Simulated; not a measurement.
System: TaO₃, space group Pm-3m (No. 221).

Structure:
```
CELL_PARAMETERS angstrom
3.92325 0.00000 0.00000
0.00000 3.92325 0.00000
0.00000 0.00000 3.92325
ATOMIC_POSITIONS crystal
Ta 0.50000 0.50000 0.50000
O 0.00000 0.50000 0.50000
O 0.50000 0.50000 0.00000
O 0.50000 0.00000 0.50000
```

Method: one atom of a crystal moved along a line, all else fixed, by plane-wave density functional theory with PAW datasets, free energies less that of the undisturbed cell; scalar-relativistic. Level: PBEsol, collinear spin.

- wave cutoff: 420 eV
- k mesh: 12×12×12
- occupations: Gaussian
- smearing width: 0.15 eV
- k shift: (0, 0, 0) (mesh steps)
- start: relaxed
- moved atom: 2
- direction: (−0.7071, 0, −0.7071) (Cartesian unit vector)

Describe the result: the energy change and force along the direction (sum over moved atoms) against displacement. The displacement takes the values −0.30, −0.18, 0.00, 0.24 Å.

The energy rises on both sides of the starting structure, which is therefore a minimum along this path. The energy change is 0.4501 eV/cell at displacement −0.30 Å and 0.2770 eV/cell at 0.24 Å; the lowest computed point is at displacement 0.00 Å (0.0000 eV/cell), and no other minimum shows. The force along the direction (sum over moved atoms) falls from 3.31 eV/Å at displacement −0.30 Å to −2.48 eV/Å at 0.24 Å, and changes sign near 0.00 Å.

| displacement (Å) | energy change (eV/cell) | force along the direction (sum over moved atoms) (eV/Å) |
| --- | --- | --- |
| −0.30 | 0.4501 | 3.31 |
| −0.18 | 0.1506 | 1.75 |
| 0.00 | 0.0000 | 0.00 |
| 0.24 | 0.2770 | −2.48 |

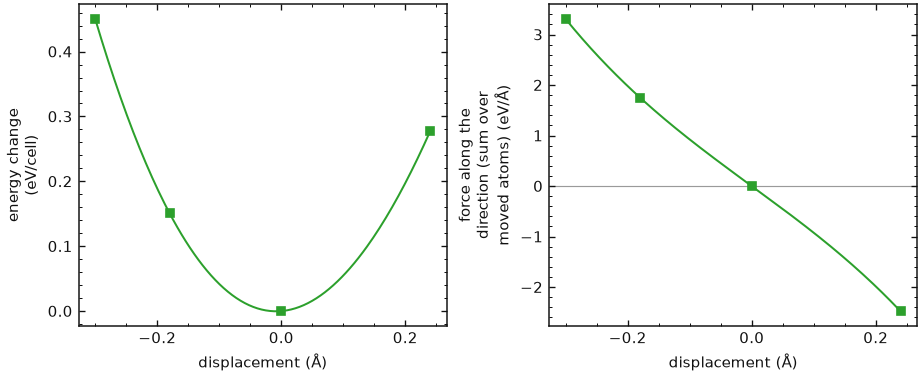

Note: state may not be the lowest.

Time and hardware: 4 of the runs behind this (PBEsol single point; inputs of 4 atoms) took 16 s to 3.7 min of wall time each, on one thread of virtual AMD Turin (Zen 5). Launch command: `dft run input.yaml --threads 1 --pin off --max-ram 2560MiB --backend cpu --events-out ev --progress --plain --runs-dir out`. The hosts were shared, and the program was a development build.
